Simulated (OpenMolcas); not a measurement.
# Multiconfigurational calculation for Ni³⁺

- system: Ni³⁺, among 2 point charges of −1.5 e at 1.97 Å, linear (D∞h), whose field is part of the energies.
- method: state-averaged CASSCF, active space 7 electrons in the shell 3d, basis ANO-RCC-VTZP, DKH2 scalar Hamiltonian, spin-orbit coupling by RASSI with atomic mean-field integrals (OpenMolcas)

## The input
```
&GATEWAY
Coord
1

Ni 0.0 0.0 0.0
Basis=ANO-RCC-VTZP
Group=XYZ
NoMove
AngMom=0.0 0.0 0.0
AMFI
XField
1 Angstrom 0
0.000000 0.000000 1.970000 -1.500000
&SEWARD
&RASSCF
FileOrb=start.orb
Symmetry=1
Spin=4
nActEl=7 0 0
Inactive=3 6
Ras2=5 0
CIRoot=10 10 1
SDav=10
CIMx=300
Iter=120 100
PrWF=0.3
OrbListing=Nothing
MaxOrb=0
>>> COPY $Project.JobIph JOB001
&RASSCF
FileOrb=start.orb
Symmetry=1
Spin=2
nActEl=7 0 0
Inactive=3 6
Ras2=5 0
CIRoot=40 40 1
SDav=40
CIMx=300
Iter=120 100
PrWF=0.3
OrbListing=Nothing
MaxOrb=0
>>> COPY $Project.JobIph JOB002
&RASSI
NrOfJobIphs=2 10 40
1 2 3 4 5 6 7 8 9 10
1 2 3 4 5 6 7 8 9 10 11 12 13 14 15 16 17 18 19 20 21 22 23 24 25 26 27
28 29 30 31 32 33 34 35 36 37 38 39 40
IphNames
JOB001
JOB002
EJob
SpinOrbit
DIPRint=1.0
SOCoupling=1000.0
Subsets=2
Property=9
'ANGMOM' 1 'ANGMOM' 2 'ANGMOM' 3 'MLTPL  1' 1 'MLTPL  1' 2 'MLTPL  1' 3
'AMFI' 1 'AMFI' 2 'AMFI' 3
SOProperty=3
'ANGMOM' 1 'ANGMOM' 2 'ANGMOM' 3
```

The file start.orb holds starting orbitals from an earlier step. A driver script formed the levels outside the program, from RASSI's spin-orbit matrix and the active-space energies, averaged over the components of each term or state.

Launched with:
```bash
OMP_NUM_THREADS=1 MOLCAS_MEM=1689 MOLCAS_PROJECT=a pymolcas a.inp > a.log  # once for each step of the input, in one work folder
```

## Output (extracts)
```
--- SEWARD ---
Basis set label: NI.ANO-RCC...6S5P3D2F1G.

      Electronic valence basis set:
      ------------------
      Associated Effective Charge  28.000000 au
      Associated Actual Charge     28.000000 au
      Nuclear Model: Point charge

      Shell  nPrim  nBasis  Cartesian Spherical Contaminant
         s      21       6        X
         p      15       5        X
         d      10       3                 X
         f       6       2                 X
         g       4       1                 X
                  Relativistic Douglas-Kroll-Hess integrals:
                    - DKH order of Hamiltonian: 2
                    - DKH order of Properties : 0
                  Atomic mean-field integrals
--- RASSCF ---
Wave function specifications:
      -----------------------------

      Number of closed shell electrons          18
      Number of electrons in active shells       7
      Max number of holes in RAS1 space          0
      Max nr of electrons in RAS3 space          0
      Number of inactive orbitals                9
      Number of active orbitals                  5
      Number of secondary orbitals              45
      Spin quantum number                      1.5
      State symmetry                             1
Orbital specifications:
      -----------------------

      Symmetry species                           1   2
                                                ag  au
      Frozen orbitals                            0   0
      Inactive orbitals                          3   6
      Active orbitals                            5   0
      RAS1 orbitals                              0   0
      RAS2 orbitals                              5   0
      RAS3 orbitals                              0   0
      Secondary orbitals                        22  23
      Deleted orbitals                           0   0
      Number of basis functions                 30  29
      Number of CSFs                            10
      Number of root(s) required                10
      Iter CI   SX   CI       RASSCF       Energy    max ROT     max BLB   max BLB  Level Ln srch  Step   QN
          iter iter root      energy       change     param      element    value   shift minimum  type update
 Nr of preliminary CI iterations:   1
      Total energies have been shifted. Add                -1000.00 au
        1   1    9    0  -518.94180020    0.00E+00  -1.74E-01*   6  14 1  6.82E-01*  0.00   0.00    SX    NO
        2   1   11    0  -519.31073369   -3.69E-01* -5.46E-02    5  11 2  4.10E-01*  0.00   0.00    SX    NO
        3   1   10    0  -519.36490365   -5.42E-02* -5.28E-02    6  12 2 -2.24E-01*  0.00   0.00    SX    NO
        4   1   11    0  -519.38517778   -2.03E-02* -3.76E-02    5  11 2  1.66E-01*  0.00   0.00    SX    NO
        5   1   10    0  -519.39391375   -8.74E-03*  1.49E-02    6  12 2 -1.20E-01*  0.00   0.58    LS   YES
        6   1    9    0  -519.40465116   -1.07E-02* -1.91E-03    8  16 1  7.18E-03*  0.00   1.07    QN   YES
        7   1    7    0  -519.40471449   -6.33E-05*  1.07E-04    5  11 2  4.54E-04*  0.00   0.98    QN   YES
        8   1    5    0  -519.40471461   -1.25E-07*  2.16E-05    4  10 2  6.43E-05   0.00   1.12    QN   YES
        9   1    5    0  -519.40471461   -3.22E-09   3.06E-06    6  11 1  5.91E-06   0.00   1.06    QN   YES
      Convergence after  9 iterations
       10   1    5    0  -519.40471461   -3.55E-11   3.06E-06    6  12 2 -1.16E-06   0.00   1.06    QN   YES
      Natural orbitals and occupation numbers for root  1
      sym 1:   1.000000   1.500000   1.500000   1.500000   1.500000
      Natural orbitals and occupation numbers for root  2
      sym 1:   1.000000   1.500000   1.500000   1.500000   1.500000
      Natural orbitals and occupation numbers for root  3
      sym 1:   1.000000   1.582953   1.417047   1.582953   1.417047
::    RASSCF root number  1 Total energy:  -1519.44288536
::    RASSCF root number  2 Total energy:  -1519.44288536
::    RASSCF root number  3 Total energy:  -1519.43400599
::    RASSCF root number  4 Total energy:  -1519.43219035
::    RASSCF root number  5 Total energy:  -1519.43219035
::    RASSCF root number  6 Total energy:  -1519.43190343
::    RASSCF root number  7 Total energy:  -1519.43190343
::    RASSCF root number  8 Total energy:  -1519.35493419
::    RASSCF root number  9 Total energy:  -1519.32212383
::    RASSCF root number 10 Total energy:  -1519.32212383
--- RASSCF ---
Wave function specifications:
      -----------------------------

      Number of closed shell electrons          18
      Number of electrons in active shells       7
      Max number of holes in RAS1 space          0
      Max nr of electrons in RAS3 space          0
      Number of inactive orbitals                9
      Number of active orbitals                  5
      Number of secondary orbitals              45
      Spin quantum number                      0.5
      State symmetry                             1
Orbital specifications:
      -----------------------

      Symmetry species                           1   2
                                                ag  au
      Frozen orbitals                            0   0
      Inactive orbitals                          3   6
      Active orbitals                            5   0
      RAS1 orbitals                              0   0
      RAS2 orbitals                              5   0
      RAS3 orbitals                              0   0
      Secondary orbitals                        22  23
      Deleted orbitals                           0   0
      Number of basis functions                 30  29
      Number of CSFs                            40
      Number of root(s) required                40
      Iter CI   SX   CI       RASSCF       Energy    max ROT     max BLB   max BLB  Level Ln srch  Step   QN
          iter iter root      energy       change     param      element    value   shift minimum  type update
 Nr of preliminary CI iterations:   1
      Total energies have been shifted. Add                -1000.00 au
        1   1    9    0  -519.26254022    0.00E+00   4.75E-03    7  15 1 -1.22E-02*  0.00   0.00    SX    NO
        2   1    9    0  -519.26280189   -2.62E-04* -1.99E-03    4  11 2 -1.31E-02*  0.00   0.00    SX    NO
        3   1    9    0  -519.26284479   -4.29E-05* -1.58E-03    4  11 2  8.08E-03*  0.00   0.00    SX    NO
        4   1    9    0  -519.26286754   -2.28E-05*  1.18E-03    6  12 2 -6.40E-03*  0.00   0.00    SX    NO
        5   1    8    0  -519.26288056   -1.30E-05*  5.05E-04    4  11 2  4.79E-03*  0.00   0.57    LS   YES
        6   1    5    0  -519.26289788   -1.73E-05* -4.63E-06    3  11 1  1.63E-05   0.00   1.00    QN   YES
        7   1    4    0  -519.26289788   -9.42E-10  -1.62E-06    6  12 2 -5.56E-06   0.00   1.18    QN   YES
      Convergence after  7 iterations
        8   1    4    0  -519.26289788   -3.32E-11  -1.62E-06    4  11 1 -2.65E-07   0.00   1.18    QN   YES
      Natural orbitals and occupation numbers for root  1
      sym 1:   1.642968   1.625204   0.790733   1.642968   1.298125
      Natural orbitals and occupation numbers for root  2
      sym 1:   1.642968   0.790733   1.298125   1.642968   1.625204
      Natural orbitals and occupation numbers for root  3
      sym 1:   1.333813   1.536186   1.188444   1.376326   1.565230
::    RASSCF root number  1 Total energy:  -1519.34053721
::    RASSCF root number  2 Total energy:  -1519.34053721
::    RASSCF root number  3 Total energy:  -1519.34050492
::    RASSCF root number  4 Total energy:  -1519.34050492
::    RASSCF root number  5 Total energy:  -1519.34018979
::    RASSCF root number  6 Total energy:  -1519.33657797
::    RASSCF root number  7 Total energy:  -1519.33657797
::    RASSCF root number  8 Total energy:  -1519.32944991
::    RASSCF root number  9 Total energy:  -1519.32944991
::    RASSCF root number 10 Total energy:  -1519.32113219
::    RASSCF root number 11 Total energy:  -1519.31932326
::    RASSCF root number 12 Total energy:  -1519.31932326
::    RASSCF root number 13 Total energy:  -1519.31356466
::    RASSCF root number 14 Total energy:  -1519.31356466
::    RASSCF root number 15 Total energy:  -1519.31281542
::    RASSCF root number 16 Total energy:  -1519.31281542
::    RASSCF root number 17 Total energy:  -1519.30458765
::    RASSCF root number 18 Total energy:  -1519.30458765
::    RASSCF root number 19 Total energy:  -1519.30029324
::    RASSCF root number 20 Total energy:  -1519.30029324
::    RASSCF root number 21 Total energy:  -1519.29727988
::    RASSCF root number 22 Total energy:  -1519.29306443
::    RASSCF root number 23 Total energy:  -1519.29306443
::    RASSCF root number 24 Total energy:  -1519.28394758
::    RASSCF root number 25 Total energy:  -1519.28263728
::    RASSCF root number 26 Total energy:  -1519.28263728
::    RASSCF root number 27 Total energy:  -1519.27827480
::    RASSCF root number 28 Total energy:  -1519.27827480
::    RASSCF root number 29 Total energy:  -1519.20791428
::    RASSCF root number 30 Total energy:  -1519.20586751
--- RASSI ---
SPIN-FREE ENERGIES:
  (Shifted by EMIN (a.u.) =      -1519.4428853628)

 SF State       Relative EMIN(au)   Rel lowest level(eV)    D:o, cm**(-1)      L_eff

     1             0.0000000000        0.0000000000              0.0000         3.0
     2             0.0000000000        0.0000000000              0.0000         3.0
     3             0.0088793687        0.2416199323           1948.7962         2.9
     4             0.0106950124        0.2910261120           2347.2839         3.0
     5             0.0106950124        0.2910261120           2347.2839         3.0
     6             0.0109819294        0.2988335224           2410.2549         3.0
     7             0.0109819294        0.2988335224           2410.2549         3.0
     8             0.0879511743        2.3932733741          19303.0516         1.2
    11             0.1023481550        2.7850351783          22462.8236         4.0
    12             0.1023481550        2.7850351783          22462.8236         4.0
    13             0.1023804405        2.7859137100          22469.9094         4.0
    14             0.1023804405        2.7859137100          22469.9094         4.0
    15             0.1026955684        2.7944887766          22539.0720         4.0
    16             0.1063073952        2.8927715903          23331.7764         4.0
    17             0.1063073952        2.8927715903          23331.7764         4.0
    18             0.1134354531        3.0867359286          24896.2043         4.0
    19             0.1134354531        3.0867359286          24896.2043         4.0
    10             0.1207615318        3.2860886854          26504.0927         1.1
     9             0.1207615318        3.2860886854          26504.0927         1.1
    20             0.1217531689        3.3130725051          26721.7319         4.9
    21             0.1235621037        3.3622961294          27118.7472         4.7
    22             0.1235621037        3.3622961294          27118.7472         4.7
    23             0.1293207007        3.5189955377          28382.6131         4.8
    24             0.1293207007        3.5189955377          28382.6131         4.8
    25             0.1300699379        3.5393833192          28547.0517         1.8
    26             0.1300699379        3.5393833192          28547.0517         1.8
    27             0.1382977118        3.7632724537          30352.8393         4.9
    28             0.1382977118        3.7632724537          30352.8393         4.9
    29             0.1425921224        3.8801293191          31295.3535         2.3
    30             0.1425921224        3.8801293191          31295.3535         2.3
    31             0.1456054815        3.9621269978          31956.7094         1.1
    32             0.1498209364        4.0768353668          32881.8948         5.0
    33             0.1498209364        4.0768353668          32881.8948         5.0
    34             0.1589377794        4.3249173047          34882.8105         2.0
    35             0.1602480833        4.3605724908          35170.3890         1.9
    36             0.1602480833        4.3605724908          35170.3890         1.9
    37             0.1646105611        4.4792815593          36127.8422         5.0
    38             0.1646105611        4.4792815593          36127.8422         5.0
    39             0.2349710825        6.3938888831          51570.1917         3.1
    40             0.2370178547        6.4495843928          52019.4063         3.0
Eigenvalues of complex Hamiltonian:
   -----------------------------------
  (Shifted by EMIN (a.u.) =      -1519.4428853628)

 SO State       Relative EMIN(au)   Rel lowest level(eV)    D:o, cm**(-1)     J-value

     1            -0.0052382978        0.0000000000              0.0000         1.7
     2            -0.0052382978        0.0000000000              0.0000         1.7
     3            -0.0024231309        0.0766045952            617.8577         2.5
     4            -0.0024231309        0.0766045952            617.8577         2.5
     5             0.0005352633        0.1571066028           1267.1502         2.8
     6             0.0005352633        0.1571066028           1267.1502         2.8
     7             0.0036172947        0.2409729499           1943.5779         3.0
     8             0.0036172947        0.2409729499           1943.5779         3.0
     9             0.0045454896        0.2662304200           2147.2931         4.4
    10             0.0045454896        0.2662304200           2147.2931         4.4
    11             0.0055478745        0.2935067022           2367.2912         3.6
    12             0.0055478745        0.2935067022           2367.2912         3.6
    13             0.0067290095        0.3256470232           2626.5204         3.3
    14             0.0067290095        0.3256470232           2626.5204         3.3
    15             0.0080797031        0.3624012662           2922.9633         2.2
    16             0.0080797031        0.3624012662           2922.9633         2.2
    17             0.0104830683        0.4278001674           3450.4410         3.4
    18             0.0104830683        0.4278001674           3450.4410         3.4
    19             0.0105741477        0.4302785617           3470.4306         2.8
    20             0.0105741477        0.4302785617           3470.4306         2.8
    21             0.0127689475        0.4900021069           3952.1335         1.8
    22             0.0127689475        0.4900021069           3952.1335         1.8
    23             0.0141316522        0.5270831919           4251.2126         2.4
    24             0.0141316522        0.5270831919           4251.2126         2.4
    25             0.0154219400        0.5621937110           4534.3981         1.6
    26             0.0154219400        0.5621937110           4534.3981         1.6
    27             0.0166877582        0.5966383800           4812.2131         1.5
    28             0.0166877582        0.5966383800           4812.2131         1.5
    29             0.0872451476        2.5166027563          20297.7701         1.6
    30             0.0872451476        2.5166027563          20297.7701         1.6
    31             0.0874759031        2.5228819334          20348.4151         2.1
    32             0.0874759031        2.5228819334          20348.4151         2.1
    33             0.0996352553        2.8537547621          23017.0844         4.2
    34             0.0996352553        2.8537547621          23017.0844         4.2
    35             0.0996631992        2.8545151544          23023.2174         3.7
    36             0.0996631992        2.8545151544          23023.2174         3.7
    37             0.1003899615        2.8742913633          23182.7233         4.5
    38             0.1003899615        2.8742913633          23182.7233         4.5
    39             0.1035412482        2.9600422435          23874.3508         3.0
    40             0.1035412482        2.9600422435          23874.3508         3.0
    41             0.1049885033        2.9994240606          24191.9865         3.5
Weights of the five most important spin-orbit-free states for each spin-orbit state.

 SO State  Total energy (au)           Spin-free states, spin, and weights
 -------------------------------------------------------------------------------------------------------
    1        -0.005238       2 1.5  0.4990    1 1.5  0.4990   18 0.5  0.0010   19 0.5  0.0010   32 0.5  0.0000
    2        -0.005238       2 1.5  0.4990    1 1.5  0.4990   18 0.5  0.0010   19 0.5  0.0010   32 0.5  0.0000
    3        -0.002423       2 1.5  0.4697    1 1.5  0.4697    6 1.5  0.0295    7 1.5  0.0295   17 0.5  0.0005
    4        -0.002423       2 1.5  0.4697    1 1.5  0.4697    7 1.5  0.0295    6 1.5  0.0295   16 0.5  0.0005
    5         0.000535       1 1.5  0.4372    2 1.5  0.4372    6 1.5  0.0535    7 1.5  0.0535    5 1.5  0.0085
    6         0.000535       1 1.5  0.4372    2 1.5  0.4372    7 1.5  0.0535    6 1.5  0.0535    5 1.5  0.0085
    7         0.003617       1 1.5  0.3418    2 1.5  0.3418    6 1.5  0.0722    7 1.5  0.0722    5 1.5  0.0584
    8         0.003617       1 1.5  0.3418    2 1.5  0.3418    7 1.5  0.0722    6 1.5  0.0722    5 1.5  0.0584
    9         0.004545       3 1.5  0.5753    4 1.5  0.1958    5 1.5  0.1958    7 1.5  0.0151    6 1.5  0.0151
   10         0.004545       3 1.5  0.5753    4 1.5  0.1958    5 1.5  0.1958    7 1.5  0.0151    6 1.5  0.0151
   11         0.005548       3 1.5  0.3867    5 1.5  0.1733    4 1.5  0.1733    1 1.5  0.1198    2 1.5  0.1198
   12         0.005548       3 1.5  0.3867    5 1.5  0.1733    4 1.5  0.1733    2 1.5  0.1198    1 1.5  0.1198
```

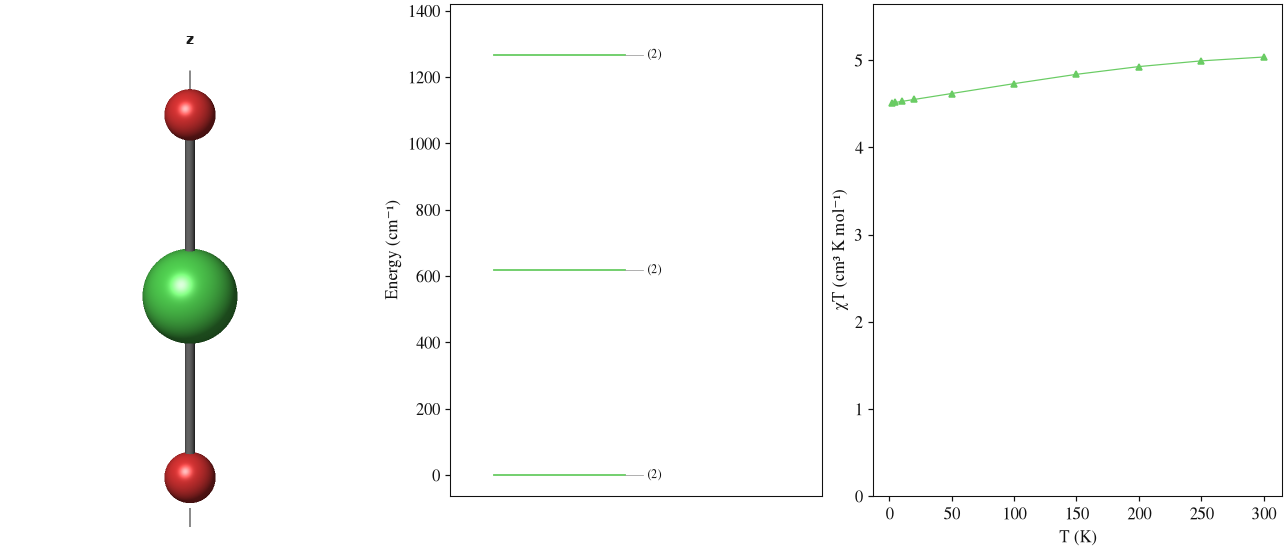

*Ni³⁺ (3d⁷) among 2 point charges of −1.5 e at 1.97 Å, arranged as: linear (D∞h), with its levels and susceptibility. Labels give the representation in O, Td, D4 or D3 as the site allows (double group for half-integer spin) where it could be assigned and, in brackets, the degeneracy; spin-free states, where drawn, share the zero of the spin-orbit levels. Powder susceptibility by Van Vleck's formula.*

The ground level is a Kramers doublet, 100 % from states of spin multiplicity 4. Its principal g values are 0.00, 0.00 and 12.00, easy-axis. The next level lies at 618 cm⁻¹. χT is 4.51 cm³ K mol⁻¹ at 2 K and 5.04 at 300 K, an effective moment of 6.35 μB.

## Key numbers

- outcome: converged
- energy of the lowest spin-free term: −1519.44289 hartree
- energy of the lowest spin-orbit level: −1519.44812 hartree
- largest spread among components of a term: 0.0 cm⁻¹
- hardware: 1 thread of AMD EPYC (Zen 3), 64 GiB of memory available, shared host
- wall time: 15 s

## Remarks

Without dynamic correlation the splittings between terms come out too large, often by 20 to 50 %. Caveats: point charges lack covalency, field too small at true ligand charges; small active space favours high spin, ground spin may be wrong.
